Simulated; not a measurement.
# Bands, cutoff and cost in G0W0 for ZnSnN2 (Pna2_1), part 2 of 2

How do accuracy and time trade against each other in G0W0 on ZnSnN2 (Pna2_1)?

G0W0 on PBE, plane waves, PAW; PAW set soft_1. Known limits of the many-body steps: not at the basis limit; screening runs away on this mesh; d shell near the gap, gap tends to lie low; no spin-orbit coupling; coarse k mesh.

So far. Step 4 (1088 empty bands, screening to 170 eV): Against the run with 2×2×4 mesh, 505 empty bands, screening to 102 eV, PAW set soft_1 files, the gap moves by +0.03 eV.

## 5. Changing the k mesh: 2×2×2 mesh, 505 empty bands, screening to 102 eV, PAW set soft_1 files

A second mesh at equal bands and cutoff isolates the sampling error. Bands and cutoff differ from the step before, so it is read against an earlier run that matches them.

File input.yaml:

```yaml
crystal:
  lattice:
    - [5.8542731, 0.0, 0.0]
    - [0.0, 6.7374542, 0.0]
    - [0.0, 0.0, 5.48058331]
  atoms:
    - { symbol: Zn, position: [0.58306262, 0.87494525, 0.99881237] }
    - { symbol: Zn, position: [0.41693738, 0.12505475, 0.49881237] }
    - { symbol: Zn, position: [0.91693738, 0.37494525, 0.49881237] }
    - { symbol: Zn, position: [0.08306262, 0.62505475, 0.99881237] }
    - { symbol: Sn, position: [0.58840042, 0.37506264, 0.9992746] }
    - { symbol: Sn, position: [0.41159958, 0.62493736, 0.4992746] }
    - { symbol: Sn, position: [0.91159958, 0.87506264, 0.4992746] }
    - { symbol: Sn, position: [0.08840042, 0.12493736, 0.9992746] }
    - { symbol: "N", position: [0.58239595, 0.37436694, 0.37835473] }
    - { symbol: "N", position: [0.41760405, 0.62563306, 0.87835473] }
    - { symbol: "N", position: [0.91760405, 0.87436694, 0.87835473] }
    - { symbol: "N", position: [0.08239595, 0.12563306, 0.37835473] }
    - { symbol: "N", position: [0.57971582, 0.87578583, 0.37355931] }
    - { symbol: "N", position: [0.42028418, 0.12421417, 0.87355931] }
    - { symbol: "N", position: [0.92028418, 0.37578583, 0.87355931] }
    - { symbol: "N", position: [0.07971582, 0.62421417, 0.37355931] }
kpoints:
  mp_grid: { grid: [2, 2, 2] }
hamiltonian:
  xc: pbe
  pseudopotentials: { kind: paw, paw: { folder: soft_1 } }
scf:
  occupations: { method: fixed }
gw:
  n_empty_bands: 505
  ecut_chi: 102
  qp_bands: [v4, c4]
  qp_kpoints: band_edges
  screening: { model: contour_deformation }
```

Started as:

```bash
$ dft run input.yaml --threads 2 --pin off --max-ram 92160MiB --backend cuda --events-out ev --progress --plain --runs-dir out --devices 1 --max-vram 13GiB
```

Numbers of over 12 decimals in the logs are rounded to 6 here.

The program printed:

```text
GPUs: using 1 of 1 available (devices: 1).
[...]
GPU FFT provider: cuFFT
GPU libraries: cuBLAS 13.8.2, cuFFT 12.4.0, cuSOLVER 12.3.4
Crystal: 16 atoms, lattice volume = 216.170 Å³
Basis set: ecut = 420 eV, 4231 PW (Γ)
Bands: 88, of which v1, the nominal top of the filled ones, is band 72 counted from 1 (71 counted from 0)
Symmetry: 4 space group operations
[...]
k-points: 8
[...]
0    76     14.1126    -9.5136    -4.4783   -14.2288  0.7534    14.3512    14.3495  root
[...]
7    73     13.4884   -11.2254    -4.4944   -16.2111  0.7345    13.9885    13.9796  root
     7    74     13.4884   -11.2254    -4.4944   -16.2111  0.7345    13.9885    13.9796  root
     7    75     13.5177   -11.0193    -4.4546   -15.9415  0.7347    13.9930    13.9853  root
     7    76     13.5177   -11.0193    -4.4546   -15.9415  0.7347    13.9930    13.9853  root
[key lines of the parts left out:]
SCF converged after 11 iterations
Free energy (F): -40444.011378 eV
Fermi energy:    9.822222 eV
```

The job ended after 18 s (1 × NVIDIA H100 80GB HBM3 (shared by 6 runs) with 2 threads of AMD EPYC 7R13 (Zen 3), shared host; peak memory 1.9 GiB; 27 s of CPU time).

Numbers from this step:

```yaml
bands_summed: 577
rpa_eps_infinity_on_this_mesh_eigenvalues: 547.5, 739.3, 1176
plane_waves_in_the_screening_matrix: 511
g0w0_gap_on_the_mesh: 0.6801 eV
k_of_the_valence_top: 0, 0, 0
k_of_the_conduction_bottom: 0, 0, 0
starting_gap_on_the_mesh: 0.1962 eV
least_direct_g0w0_gap_on_the_computed_points: 0.6801 eV
```

Against the run with 2×2×4 mesh, 505 empty bands, screening to 102 eV, PAW set soft_1 files, the gap moves by −0.06 eV.

## 6. Changing the frequency model: 2×2×4 mesh, 505 empty bands, screening to 102 eV, plasmon pole, PAW set soft_1 files

A plasmon pole stands in for the full frequency dependence of the screening; this run shows what that costs in accuracy.

input.yaml: that of step 5 with these lines changed.

```diff
@@ -23,3 +23,3 @@
 kpoints:
-  mp_grid: { grid: [2, 2, 2] }
+  mp_grid: { grid: [2, 2, 4] }
 hamiltonian:
@@ -34,2 +34,2 @@
   qp_kpoints: band_edges
-  screening: { model: contour_deformation }
+  screening: { model: godby_needs }
```

The program printed:

```text
GPUs: using 1 of 1 available (devices: 1).
[...]
GPU FFT provider: cuFFT
GPU libraries: cuBLAS 13.8.2, cuFFT 12.4.0, cuSOLVER 12.3.4
Crystal: 16 atoms, lattice volume = 216.170 Å³
Basis set: ecut = 420 eV, 4231 PW (Γ)
Bands: 88, of which v1, the nominal top of the filled ones, is band 72 counted from 1 (71 counted from 0)
Symmetry: 4 space group operations
[...]
k-points: 12 of 16 (time reversal used)
[...]
0    76     14.1119    -9.5250    -4.3871   -14.2301  0.8152    14.4305    14.4299  root
[...]
10    73     12.9408   -11.3739    -4.1414   -16.1267  0.7980    13.5541    13.5522  root
    10    74     13.0093   -11.3208    -4.1734   -16.1291  0.7974    13.6462    13.6442  root
    10    75     13.4039   -10.6539    -4.2055   -15.3893  0.8018    13.9352    13.9338  root
    10    76     13.4141   -10.8193    -4.2234   -15.5994  0.8022    13.9724    13.9708  root
[key lines of the parts left out:]
SCF converged after 11 iterations
Free energy (F): -40444.051426 eV
Fermi energy:    9.821875 eV
```

It took 55 s on 1 × NVIDIA H100 80GB HBM3 (shared by 6 runs) with 2 threads; peak memory 2.5 GiB; 90 s of CPU time.

This step gave:

```yaml
bands_summed: 577
plasmon_pole_fit_frequency: 30.31 eV
rpa_eps_infinity_on_this_mesh_eigenvalues: 278.6, 393.0, 634.9
plane_waves_in_the_screening_matrix: 511
g0w0_gap_on_the_mesh: 0.7580 eV
k_of_the_valence_top: 0, 0, 0
k_of_the_conduction_bottom: 0, 0, 0
starting_gap_on_the_mesh: 0.1962 eV
least_direct_g0w0_gap_on_the_computed_points: 0.7580 eV
```

Against the run with 2×2×4 mesh, 505 empty bands, screening to 102 eV, PAW set soft_1 files, the gap moves by +0.015 eV.

## 7. Changing the files: 2×2×4 mesh, 505 empty bands, screening to 102 eV, hard PAW files

Other atomic data (hard PAW) test the pseudisation: the cutoff goes from 420 to 870 eV and the valence electrons from 144 to 208, which opens shells that were frozen.

This step: G0W0 on PBE, plane waves, PAW.

input.yaml: that of step 6 with these lines changed.

```diff
@@ -26,3 +26,3 @@
   xc: pbe
-  pseudopotentials: { kind: paw, paw: { folder: soft_1 } }
+  pseudopotentials: { kind: paw, source: dft }
 scf:
@@ -34,2 +34,2 @@
   qp_kpoints: band_edges
-  screening: { model: godby_needs }
+  screening: { model: contour_deformation }
```

The program printed:

```text
GPUs: using 1 of 1 available (devices: 1).
[...]
GPU FFT provider: cuFFT
GPU libraries: cuBLAS 13.8.2, cuFFT 12.4.0, cuSOLVER 12.3.4
Crystal: 16 atoms, lattice volume = 216.170 Å³
Basis set: ecut = 870 eV, 12571 PW (Γ)
Bands: 125, of which v1, the nominal top of the filled ones, is band 104 counted from 1 (103 counted from 0)
Symmetry: 4 space group operations
[...]
k-points: 12 of 16 (time reversal used)
[...]
0   108     15.9488    -9.5090    -4.4140   -14.2148  0.7445    16.2448    16.2406  root
[...]
10   105     14.7820   -11.3578    -4.2424   -16.1197  0.7296    15.3175    15.3015  root
    10   106     14.8510   -11.3058    -4.2817   -16.1234  0.7287    15.4040    15.3868  root
    10   107     15.2461   -10.6345    -4.2835   -15.3771  0.7326    15.7170    15.7052  root
    10   108     15.2566   -10.8014    -4.3121   -15.5894  0.7332    15.7454    15.7325  root
[key lines of the parts left out:]
SCF converged after 11 iterations
Free energy (F): -71904.423529 eV
Fermi energy:    11.654721 eV
```

Wall time 76 s (1 × NVIDIA H100 80GB HBM3 (shared by 6 runs) with 2 threads); peak memory 3.8 GiB; 1.8 min of CPU time.

Numbers from this step:

```yaml
bands_summed: 609
rpa_eps_infinity_on_this_mesh_eigenvalues: 246.7, 337.9, 531.2
plane_waves_in_the_screening_matrix: 511
g0w0_gap_on_the_mesh: 0.7337 eV
k_of_the_valence_top: 0, 0, 0
k_of_the_conduction_bottom: 0, 0, 0
starting_gap_on_the_mesh: 0.2089 eV
least_direct_g0w0_gap_on_the_computed_points: 0.7337 eV
```

Against the run with 2×2×4 mesh, 505 empty bands, screening to 102 eV, PAW set soft_1 files, the gap moves by −0.009 eV.

## 8. Convergence and cost

Times are wall times on 1 × NVIDIA H100 80GB HBM3 (shared by 6 runs) with 2 threads of AMD EPYC 7R13 (Zen 3), shared host, good to a factor of about two.

| mesh | files | frequency | bands summed | cutoff (eV) | start (eV) | G0W0 (eV) | time | host memory (GiB) |
| --- | --- | --- | --- | --- | --- | --- | --- | --- |
| 2×2×4 | PAW set soft_1 | contour deformation | 250 | 51 | 0.196 | 0.703 | 21 s | 1.5 |
| 2×2×4 | PAW set soft_1 | contour deformation | 577 | 102 | 0.196 | 0.743 | 33 s | 2.3 |
| 2×2×4 | PAW set soft_1 | contour deformation | 1160 | 170 | 0.196 | 0.771 | 88 s | 4.8 |
| 2×2×2 | PAW set soft_1 | contour deformation | 577 | 102 | 0.196 | 0.680 | 18 s | 1.9 |
| 2×2×4 | PAW set soft_1 | plasmon pole | 577 | 102 | 0.196 | 0.758 | 55 s | 2.5 |
| 2×2×4 | hard PAW | contour deformation | 609 | 102 | 0.209 | 0.734 | 76 s | 3.8 |

The parts of the quasiparticle energy at the two band edges (eV; QP = start + Σx + Σc − Vxc):

| run | edge | start | Σx | Σc | Vxc | Z | QP |
| --- | --- | --- | --- | --- | --- | --- | --- |
| 250 bands | valence top | 9.82 | -25.76 | 3.97 | -21.81 | 0.71 | 9.84 |
| 250 bands | conduction bottom | 10.02 | -11.86 | -2.94 | -15.32 | 0.75 | 10.54 |
| 577 bands | valence top | 9.82 | -25.76 | 3.71 | -21.81 | 0.71 | 9.58 |
| 577 bands | conduction bottom | 10.02 | -11.86 | -3.16 | -15.32 | 0.75 | 10.32 |
| 1160 bands | valence top | 9.82 | -25.76 | 3.50 | -21.81 | 0.70 | 9.37 |
| 1160 bands | conduction bottom | 10.02 | -11.86 | -3.34 | -15.32 | 0.74 | 10.14 |

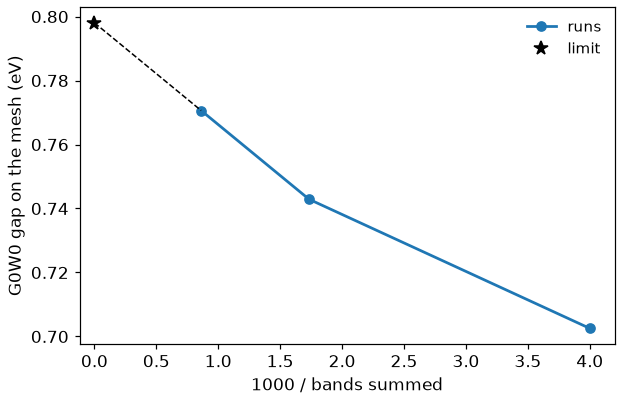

The gap against one over the number of bands; the dashed line carries the two highest rungs to the limit.

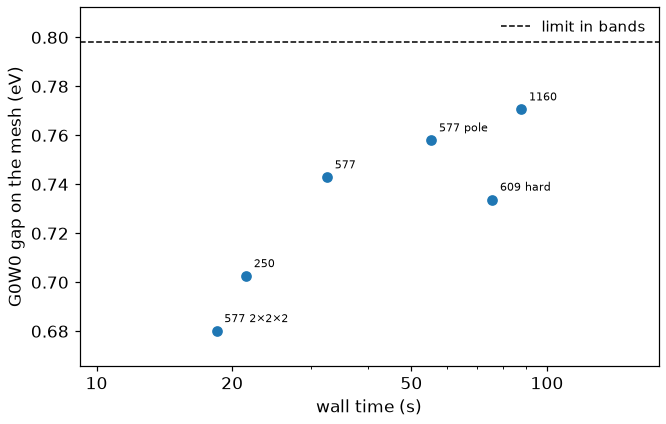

Result against wall time.

## 9. Summary of results

```json
{
  "250 bands, 51 eV": "0.703 eV",
  "577 bands, 102 eV": "0.743 eV",
  "1160 bands, 170 eV": "0.771 eV",
  "estimated limit in bands and cutoff": "0.80 eV",
  "mesh and start": "2×2×4, PBE"
}
```

**Reading.** A line in one over the bands through the two highest rungs gives 0.80 eV, +0.03 eV from the top rung; the pair below gives 0.77 eV, in fair agreement. The rungs stand 0.10 eV (250 bands), 0.06 eV (577 bands) and 0.03 eV (1160 bands) from it. From 250 to 1160 bands the gap moves by +0.07 eV while the time grows 4.1-fold. Σc changes by −0.47 eV at the valence top and −0.40 eV at the conduction bottom, so the levels themselves move more than the gap between them. On the 2×2×2 mesh in place of 2×2×4 the gap differs by −0.06 eV, of which +0.00 eV is already in the start. The plasmon-pole model gives +0.02 eV against contour deformation, 3 % of the correction, and saved no time in this program. Hard PAW files move the gap by −0.01 eV at equal bands and cutoff, +0.01 eV of it in the start. The cheapest rung within 0.1 eV of this estimate is that with 250 bands (21 s). The 2×2×4 mesh is coarse for this cell (its supercell is 12 Å along the shortest edge). The RPA ε∞ on it, from the PBE start, is 276.53, 388.67 and 627.36; such meshes misread the long-range screening, most where the gap is narrow. On this mesh the RPA ε∞ passes 90, more than nearly any semiconductor shows; a coarse mesh does this where one point with a narrow direct gap carries much weight. The screening is then too strong, and the G0W0 gap should not be taken as the material's. A d shell, filled or nearly so, lies near the gap. One-shot GW converges very slowly in bands there, not always from below, and on a semilocal start the gap tends to come out low; starts rich in exact exchange can overshoot instead. The many-body steps are scalar-relativistic: spin-orbit coupling is not in them.

[Paths, hosts, dates, memory and timing lines, banners, echoed tables and standing remarks are left out of the program output.]

[Logs are printed without paths, hosts, clocks, repeated set-up lines and the standing remarks that a program may print on its own settings, such as how far it seeks lower states.]

[Runs of the session that timed out or met a known fault of the program may be left out.]

[Cells called generated may have been cut or substituted from an entry of the Crystallography Open Database or the Materials Project.]

[Hosts, paths, dates, database ids (printed as entryN), source tags and the programs' standing remarks are cut or masked in the printed files.]
